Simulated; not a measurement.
**Run report: YF$_{3}$, field-gradient calculation**

The run: field-gradient calculation of YF$_{3}$ (Pnma, 16 atoms in the cell). Method and program: DFT, r2SCAN, plane-wave PAW, default files, scalar-relativistic, frozen cores, no spin polarisation.

The structure derives from a Materials Project entry. It belongs to a series of runs on one base structure; here: functional r2SCAN. Figures and captions count atoms from 1; the log counts them from 0 in places.

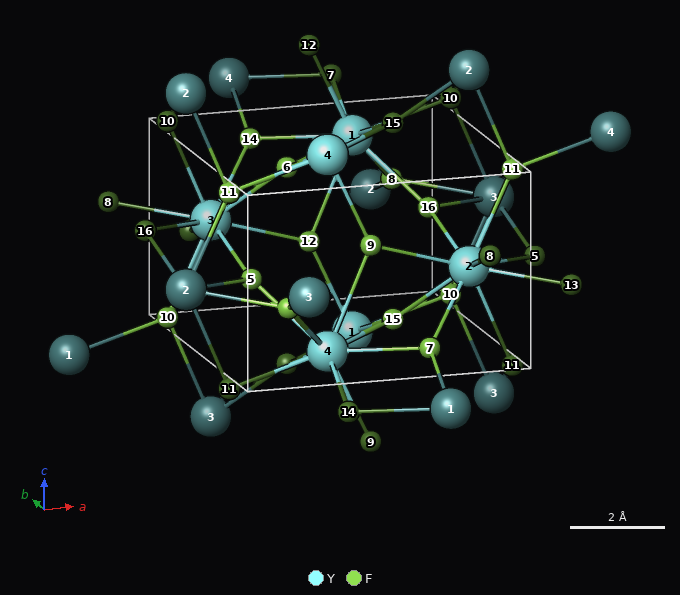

The input geometry (ball-and-stick view of the cell of the calculation, seen slightly off an axis; neighbours outside the cell are drawn fainter; atoms are numbered from 1 in the order of the input).

Input:
```yaml
crystal:
  lattice:
    - [6.38818413, 0.0, 0.0]
    - [0.0, 6.85619609, 0.0]
    - [0.0, 0.0, 4.35539975]
  atoms:
    - { symbol: "Y", position: [0.63082763, 0.75, 0.93669724] }
    - { symbol: "Y", position: [0.86917237, 0.25, 0.43669724] }
    - { symbol: "Y", position: [0.13082763, 0.75, 0.56330276] }
    - { symbol: "Y", position: [0.36917237, 0.25, 0.06330276] }
    - { symbol: F, position: [0.16554485, 0.43706078, 0.38135667] }
    - { symbol: F, position: [0.33445515, 0.56293922, 0.88135667] }
    - { symbol: F, position: [0.66554485, 0.06293922, 0.11864333] }
    - { symbol: F, position: [0.83445515, 0.93706078, 0.61864333] }
    - { symbol: F, position: [0.52183381, 0.25, 0.58597858] }
    - { symbol: F, position: [0.97816619, 0.75, 0.08597858] }
    - { symbol: F, position: [0.02183381, 0.25, 0.91402142] }
    - { symbol: F, position: [0.47816619, 0.75, 0.41402142] }
    - { symbol: F, position: [0.16554485, 0.06293922, 0.38135667] }
    - { symbol: F, position: [0.33445515, 0.93706078, 0.88135667] }
    - { symbol: F, position: [0.66554485, 0.43706078, 0.11864333] }
    - { symbol: F, position: [0.83445515, 0.56293922, 0.61864333] }
kpoints:
  mp_grid: { grid: [3, 3, 5] }
scf:
  occupations: { method: fermi_dirac, width: 0.02 }
hamiltonian:
  xc: r2scan
  pseudopotentials: { kind: paw, frozen_core: stored }
output:
  forces: true
  stress: true
  populations: true
  efg: {}
```

Run on 1 thread of AMD EPYC (Zen 4), 64 GiB of memory available, shared host.

Run as:
```bash
dft run input.yaml --threads 1 --pin off --max-ram 3072MiB --backend cpu --events-out ev --progress --plain --runs-dir out
```

Log:
```
Y: output.efg is read without spin–orbit coupling, which moves field gradients at and beside such atoms by some per cent and up to a factor of two; PAW files take it under magnetization.noncollinear and magnetization.spin_orbit
Engine: dft, x86_64-unknown-linux-gnu
Pseudopotentials: kind: paw
Pseudopotential: Y, paw, valence charge 11, recommended cutoff 500 eV (meta_gga), Y.paw
Pseudopotential: F, paw, valence charge 7, recommended cutoff 500 eV (meta_gga), F.paw
Functional definition: r2SCAN
  parameter k0 = 0.174
  parameter k1 = 0.065
  parameter a1 = 4.9479
  exchange = r2scan_x(k0 = k0, k1 = k1, a1 = a1)
  correlation = r2scan_c
Crystal: 16 atoms, lattice volume = 190.761 Å³
Basis set: ecut = 500 eV, 4833 PW (Γ), exchange–correlation on 192×216×128 points (64 copies of the dense FFT grid, shifted against one another)
Bands: 80, of which v1, the nominal top of the filled ones, is band 64 counted from 1 (63 counted from 0)
Symmetry: 8 space group operations
Space group: Pnma (ITA 62), of the structure as read, at distance tolerance 5.8e-5 Å
k-points: 12 of 45
Non-local potential: Y, projectors of the file, l = 0: 3, l = 1: 2, l = 2: 2, l = 3: 1
Non-local potential: F, projectors of the file, l = 0: 2, l = 1: 2, l = 2: 1
PAW form: soft (Blöchl's): semilocal exchange-correlation on the pseudo side does not see the compensation charge
PAW frozen core: Y, as the file was generated: the input asks for it (`frozen_core: stored`)
PAW frozen core: F, as the file was generated: the input asks for it (`frozen_core: stored`)
PAW one-centre angular grid: Y, 590 points (default); XC on 160 Gauss nodes
PAW one-centre angular grid: F, 302 points (default); XC on 160 Gauss nodes
Initial density: superposition of atomic densities (neutral atoms: chi_scale 0, normalization atom), corrected by the library's trained network
Initial wavefunctions: pseudopotential atomic-orbital guess
Functional: x = r2scan, c = r2scan; τ floored in thin density (d = 2e-4 eV/Å³)
SCF iter   1: F=—  HF=-25192.793449 eV  |F-HF|=—  |Δ(HF+E_count)|=         —  Δρ=1.12e-2  dr2=2.35e-1  dr2_τ=4.73e-1  ethr=1.77e-3  ⟨swp⟩=6.0  Hψ=3322  notcnv=0  defer=2
preconditioner: auto → Resta (q_TF=auto, 2.553 Å⁻¹)  ε∞=3.4  [insulator: Δε(μ)=9.063 eV  Ē_g=19.043 eV  σ=0.020 eV  W_gap=1.00  n_scr=54 (ndim 8)  ℏωp=29.5 eV  f_vac=0.034  D(μ)=0.00/eV (n_scr^D=0)  ε∞_Penn≈3.4]
SCF iter   2: F=—  HF=-25193.040268 eV  |F-HF|=—  |Δ(HF+E_count)|=   2.47e-1  Δρ=4.74e-3  dr2=2.59e-2  dr2_τ=5.25e-3  ethr=1.84e-4  ⟨swp⟩=2.0  Hψ=1829  notcnv=0  defer=115
SCF iter   3: F=—  HF=-25193.035907 eV  |F-HF|=—  |Δ(HF+E_count)|=   4.36e-3  Δρ=1.94e-3  dr2=4.56e-3  dr2_τ=6.13e-4  ethr=2.03e-5  ⟨swp⟩=2.8  Hψ=1548  notcnv=0  defer=115
SCF iter   4: F=—  HF=-25193.034855 eV  |F-HF|=—  |Δ(HF+E_count)|=   1.05e-3  Δρ=2.96e-4  dr2=9.74e-5  dr2_τ=1.62e-5  ethr=3.56e-6  ⟨swp⟩=2.0  Hψ=1530  notcnv=0  defer=115
SCF iter   5: F=—  HF=-25193.034692 eV  |F-HF|=—  |Δ(HF+E_count)|=   1.62e-4  Δρ=1.76e-4  dr2=3.38e-5  dr2_τ=3.86e-6  ethr=7.61e-8  ⟨swp⟩=2.0  Hψ=1533  notcnv=0  defer=115
SCF iter   6: F=—  HF=-25193.034685 eV  |F-HF|=—  |Δ(HF+E_count)|=   7.33e-6  Δρ=2.72e-5  dr2=1.06e-6  dr2_τ=1.22e-7  ethr=2.64e-8  ⟨swp⟩=2.0  Hψ=1488  notcnv=0  defer=115
SCF iter   7: F=-25193.034685 eV  HF=-25193.034685 eV  |F-HF|=1.98e-8  |Δ(HF+E_count)|=   3.34e-7  Δρ=6.92e-6  dr2=8.14e-8  dr2_τ=7.33e-9  ethr=7.81e-11  ⟨swp⟩=9.4  Hψ=4346  notcnv=0
SCF 1 converged in 7 iterations: F = -25193.034685 eV  dr2 = 8.14e-8
  greatest PAW one-centre occupation: 0.996 electrons in one spin orbital (limit 2), on the Y atom at site 3 (counted from 0), in its partial waves of l = 0
SCF converged after 7 iterations
Free energy (F): -25193.034685 eV
Harris-Foulkes:  -25193.034685 eV  (|F-HF|=1.98e-8)
Internal energy: -25193.034685 eV  (E = F + TS)
E sigma→0 (E₀):  -25193.034685 eV
Fermi energy:    9.359519 eV
--- Per-component energies (eV) ---
  E_band       = -757.676614
  E_kinetic    = 3725.712045
  E_local      = -8218.436421  (includes V_loc(G=0)·N_el)
  E_nonlocal   = 1068.669585
  E_hartree    = 2922.472961
  E_xc         = -1634.837875
  E_vxc        = -2296.506655  (∫ρ·V_xc dr)
  E_paw        = -13803.626380  (= ΣΔE_a)
  E_vpaw       = -1031.830942  (= ΣTr[D̂ρ^β])
  E_aug_tail   = 0.012470  (compensation charges beyond the density's cutoff)
  E_vtau       = 149.731694  (kinetic-family band-sum trace: ∫τ·v_τ [+ j·A + Jᵃ·Aᵃ] dr)
  E_ewald      = -9253.001070
  E_smearing   = -0.000000  (= −TS)
  E_closure    = -0.000000  (closes the sum)
  Σ components = -25193.034685   (vs F -25193.034685, Δ=0.00e0)
--- Forces (eV/Å), atoms counted from 1 ---
  atom   1  Y      0.00081136     0.00000000     0.00331949
  atom   2  Y     -0.00081136     0.00000000     0.00331949
  atom   3  Y      0.00081136    -0.00000000    -0.00331949
  atom   4  Y     -0.00081136    -0.00000000    -0.00331949
  atom   5  F     -0.00841480    -0.01885499     0.00142287
  atom   6  F      0.00841480     0.01885499     0.00142287
  atom   7  F     -0.00841480     0.01885499    -0.00142287
  atom   8  F      0.00841480    -0.01885499    -0.00142287
  atom   9  F      0.00905022     0.00000000     0.01264151
  atom  10  F     -0.00905022    -0.00000000     0.01264151
  atom  11  F      0.00905022     0.00000000    -0.01264151
  atom  12  F     -0.00905022    -0.00000000    -0.01264151
  atom  13  F     -0.00841480     0.01885499     0.00142287
  atom  14  F      0.00841480    -0.01885499     0.00142287
  atom  15  F     -0.00841480    -0.01885499    -0.00142287
  atom  16  F      0.00841480     0.01885499    -0.00142287
  max |Σ_I F_I| component: 3.47e-18 eV/Å
--- Stress (GPa, compression-positive) ---
        0.195120       0.000000       0.000000
        0.000000       0.247034       0.000000
        0.000000       0.000000       0.446681
  P = ⅓ Tr σ = 0.2963 GPa (2.963 kbar)
--- PAW observables at the nuclei: V_zz in 10²¹ V/m², potentials from the cell's mean, atoms counted from 1 ---
  atom   1  Y  V_zz =    +6.661814   η = 0.4416   by run symmetry: allowed
            electrostatic potential = -5713.499174 V   contact ρ = none
  atom   2  Y  V_zz =    +6.661814   η = 0.4416   by run symmetry: allowed
            electrostatic potential = -5713.499174 V   contact ρ = none
  atom   3  Y  V_zz =    +6.661814   η = 0.4416   by run symmetry: allowed
            electrostatic potential = -5713.499174 V   contact ρ = none
  atom   4  Y  V_zz =    +6.661814   η = 0.4416   by run symmetry: allowed
            electrostatic potential = -5713.499174 V   contact ρ = none
  atom   5  F  V_zz =    -5.114731   η = 0.4654   by run symmetry: allowed
            electrostatic potential = -740.649428 V   contact ρ = none
  atom   6  F  V_zz =    -5.114731   η = 0.4654   by run symmetry: allowed
            electrostatic potential = -740.649428 V   contact ρ = none
  atom   7  F  V_zz =    -5.114731   η = 0.4654   by run symmetry: allowed
            electrostatic potential = -740.649428 V   contact ρ = none
  atom   8  F  V_zz =    -5.114731   η = 0.4654   by run symmetry: allowed
            electrostatic potential = -740.649428 V   contact ρ = none
  atom   9  F  V_zz =    -5.462940   η = 0.3456   by run symmetry: allowed
            electrostatic potential = -740.796895 V   contact ρ = none
  atom  10  F  V_zz =    -5.462940   η = 0.3456   by run symmetry: allowed
            electrostatic potential = -740.796895 V   contact ρ = none
  atom  11  F  V_zz =    -5.462940   η = 0.3456   by run symmetry: allowed
            electrostatic potential = -740.796895 V   contact ρ = none
  atom  12  F  V_zz =    -5.462940   η = 0.3456   by run symmetry: allowed
            electrostatic potential = -740.796895 V   contact ρ = none
  atom  13  F  V_zz =    -5.114731   η = 0.4654   by run symmetry: allowed
            electrostatic potential = -740.649428 V   contact ρ = none
  atom  14  F  V_zz =    -5.114731   η = 0.4654   by run symmetry: allowed
            electrostatic potential = -740.649428 V   contact ρ = none
  atom  15  F  V_zz =    -5.114731   η = 0.4654   by run symmetry: allowed
            electrostatic potential = -740.649428 V   contact ρ = none
  atom  16  F  V_zz =    -5.114731   η = 0.4654   by run symmetry: allowed
            electrostatic potential = -740.649428 V   contact ρ = none
--- Band table (eV; the first three rows and the last of 12) ---
  k-point 0: bands = ["-34.7901", "-34.7601", "-34.7359", "-34.7284", "-17.5047", "-17.3317", "-17.2900", "-16.8315", "-16.5799", "-16.5390", "-16.4832", "-16.0640", "-16.0515", "-16.0370", "-15.9692", "-15.9256", "-14.0696", "-14.0545", "-14.0290", "-13.9894", "-13.9857", "-13.8803", "-13.7459", "-13.6421", "-13.4274", "-12.9436", "-12.9363", "-12.7216", "1.3135", "1.8994", "1.9209", "1.9250", "2.0415", "2.1070", "2.2207", "2.3606", "2.5412", "2.6908", "2.8289", "2.8735", "2.9433", "2.9865", "3.1458", "3.2147", "3.2973", "3.4596", "3.6505", "3.6777", "3.6806", "3.7305", "3.8444", "3.8682", "3.8938", "3.9481", "4.1793", "4.1991", "4.2871", "4.5207", "4.6610", "4.7235", "4.8269", "4.8780", "4.9198", "4.9599", "13.7935", "13.9966", "14.0968", "14.2148", "14.3834", "14.5619", "14.5854", "14.6546", "14.7840", "14.9123", "15.0677", "15.1652", "15.2276", "15.5855", "15.6371", "15.7367"]
  k-point 1: bands = ["-34.7850", "-34.7596", "-34.7360", "-34.7287", "-17.4286", "-17.2590", "-17.2497", "-16.8569", "-16.6515", "-16.6242", "-16.5130", "-16.2798", "-16.2760", "-16.0342", "-16.0175", "-15.9595", "-14.0654", "-13.9762", "-13.9661", "-13.8837", "-13.8047", "-13.6977", "-13.6946", "-13.5615", "-13.3832", "-13.0131", "-12.9671", "-12.7883", "1.4880", "1.6982", "1.7864", "1.7877", "1.9671", "2.0912", "2.1215", "2.5462", "2.6195", "2.8107", "2.8504", "2.9006", "2.9769", "3.0164", "3.1228", "3.2536", "3.4870", "3.4884", "3.5696", "3.6121", "3.6620", "3.7061", "3.8784", "3.9062", "3.9572", "4.0241", "4.1535", "4.3077", "4.3292", "4.5588", "4.5699", "4.6283", "4.6905", "4.7543", "4.9119", "4.9605", "13.8753", "14.0341", "14.1395", "14.2293", "14.3068", "14.3569", "14.5455", "14.6865", "14.8840", "14.9134", "15.0892", "15.1076", "15.3663", "15.3959", "15.7490", "15.7793"]
  k-point 2: bands = ["-34.7733", "-34.7629", "-34.7341", "-34.7306", "-17.2169", "-17.1448", "-17.1185", "-16.9196", "-16.9071", "-16.8569", "-16.5197", "-16.4406", "-16.3342", "-16.1853", "-16.1794", "-16.1128", "-13.9921", "-13.9174", "-13.8664", "-13.8326", "-13.5990", "-13.4793", "-13.3700", "-13.2737", "-13.2547", "-13.2201", "-13.1019", "-12.9771", "1.4681", "1.5185", "1.6379", "1.8278", "1.9547", "2.0665", "2.3663", "2.5645", "2.6121", "2.8004", "2.8095", "2.9522", "3.0302", "3.1241", "3.3385", "3.4804", "3.4869", "3.4873", "3.5174", "3.5759", "3.6096", "3.7360", "3.7876", "3.8809", "3.9194", "3.9220", "4.1086", "4.3519", "4.3893", "4.4397", "4.5478", "4.6070", "4.6248", "4.6529", "4.9742", "4.9810", "13.7103", "13.7659", "14.1330", "14.1452", "14.2155", "14.2268", "14.8604", "14.8914", "14.9227", "14.9659", "15.1362", "15.3352", "15.3550", "15.4668", "15.4992", "15.7262"]
  k-point 11: bands = ["-34.7614", "-34.7569", "-34.7428", "-34.7399", "-17.3380", "-17.3167", "-17.1422", "-17.1259", "-16.7695", "-16.7162", "-16.4332", "-16.3684", "-16.1859", "-16.1178", "-16.0961", "-16.0177", "-14.0386", "-13.9843", "-13.9717", "-13.8699", "-13.8641", "-13.6543", "-13.4634", "-13.4374", "-13.1067", "-13.0784", "-12.8780", "-12.8702", "1.6389", "1.6632", "1.8888", "1.9763", "2.0612", "2.1926", "2.2556", "2.3367", "2.4747", "2.6435", "2.7554", "2.8341", "2.9318", "3.0889", "3.2722", "3.2969", "3.3971", "3.4679", "3.4974", "3.6334", "3.7230", "3.7646", "3.8118", "3.9504", "4.0798", "4.0996", "4.2027", "4.2467", "4.3341", "4.4333", "4.4484", "4.5366", "4.6366", "4.7068", "4.8687", "4.9083", "13.8658", "13.9272", "14.0958", "14.1709", "14.3419", "14.3976", "14.5705", "14.6517", "14.9503", "15.0047", "15.1607", "15.3128", "15.4585", "15.5132", "15.6987", "15.8203"]
--- Löwdin populations: 16 sites ---
  site symbol       q [e]
     0      Y      9.5025
     1      Y      9.5025
     2      Y      9.5025
     3      Y      9.5025
     4      F      7.4640
     5      F      7.4640
     6      F      7.4640
     7      F      7.4640
     8      F      7.4889
     9      F      7.4889
    10      F      7.4889
    11      F      7.4889
    12      F      7.4640
    13      F      7.4640
    14      F      7.4640
    15      F      7.4640
  spilling = 0.002515 (of n_electrons = 128.000000)
```

File populations.tsv:
```
# site	symbol	l	j	q
# orbitals = lowdin
# n_electrons = 128.000000
# spilling = 0.002515
0	Y	0_4S	-	1.972964
0	Y	0_5S	-	0.294345
0	Y	1_4P	-	5.983035
0	Y	2_4D	-	1.252180
1	Y	0_4S	-	1.972964
1	Y	0_5S	-	0.294345
1	Y	1_4P	-	5.983035
1	Y	2_4D	-	1.252180
2	Y	0_4S	-	1.972964
2	Y	0_5S	-	0.294345
2	Y	1_4P	-	5.983035
2	Y	2_4D	-	1.252180
3	Y	0_4S	-	1.972964
3	Y	0_5S	-	0.294345
3	Y	1_4P	-	5.983035
3	Y	2_4D	-	1.252180
4	F	0_2S	-	1.848531
4	F	1_2P	-	5.615497
5	F	0_2S	-	1.848531
5	F	1_2P	-	5.615497
6	F	0_2S	-	1.848531
6	F	1_2P	-	5.615497
7	F	0_2S	-	1.848531
7	F	1_2P	-	5.615497
8	F	0_2S	-	1.859006
8	F	1_2P	-	5.629940
9	F	0_2S	-	1.859006
9	F	1_2P	-	5.629940
10	F	0_2S	-	1.859006
10	F	1_2P	-	5.629940
11	F	0_2S	-	1.859006
11	F	1_2P	-	5.629940
12	F	0_2S	-	1.848531
12	F	1_2P	-	5.615497
13	F	0_2S	-	1.848531
13	F	1_2P	-	5.615497
14	F	0_2S	-	1.848531
14	F	1_2P	-	5.615497
15	F	0_2S	-	1.848531
15	F	1_2P	-	5.615497
```

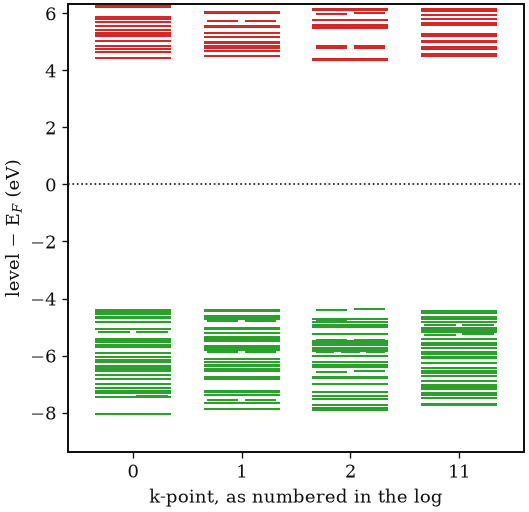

Kohn–Sham levels near the Fermi level (dotted) at the few k-points that the log prints; levels within 0.02 eV of each other stand side by side. Among these points the highest filled and lowest empty levels are 8.73 eV apart, which is the gap on the mesh.

Summary:

| quantity | value |
| --- | --- |
| outcome | converged |
| space group (tolerance 0.01 Å) | Pnma (62) |
| electrons treated | 128 |
| free energy | −25193.0347 eV |
| Fermi energy | 9.360 eV |
| gap on the k-point mesh | 8.72 eV |
| pressure | 0.30 GPa |
| field gradient V_zz (10²¹ V/m²) | Y 6.66, Y 6.66, Y 6.66, Y 6.66, F −5.11, F −5.11, F −5.11, F −5.11 (the first 8 of 16 sites) |
| largest force (length of the vector), held atoms and coordinates included | 0.021 eV/Å |
| wall time | 14 s |
| peak memory | 0.9 GiB |

Notes:

The program warns: the field gradients leave out spin–orbit coupling.
